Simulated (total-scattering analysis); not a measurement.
# Simulated diffraction from liquid Pd

Liquid Pd at 1640 K, in a periodic box of 800 atoms; classical molecular dynamics, EAM universal-3 functions (Foiles, Baskes and Daw, Phys. Rev. B 33, 7983 (1986)). The density is 10.86 g/cm³. All curves are averages over 8.0 ps. How it was made: 800 atoms placed at random at 10.5 g/cm³, melted at 2470 K for 8 ps, cooled at 100 K/ps. This is an undercooled liquid, since Pd melts at about 1828 K.

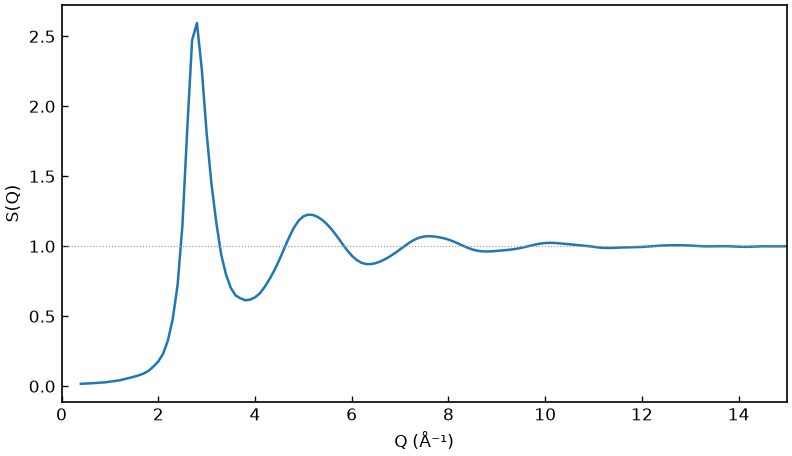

The highest peak, about 2.6, stands at 2.77 Å⁻¹. With a single element every pair has the same weight, so X-rays and neutrons give the same S(Q). The nearest neighbours lie 2.66 Å apart, so the product of peak position and distance is 7.4. Close-packed liquid metals have 7.3 to 7.8. Another peak follows at 5.1 Å⁻¹.

Cost of the run (LAMMPS, dynamics of 35439 steps in all, Pd, 800 atoms): 32 s of wall time on 1 thread of Arm Neoverse V1, shared host.
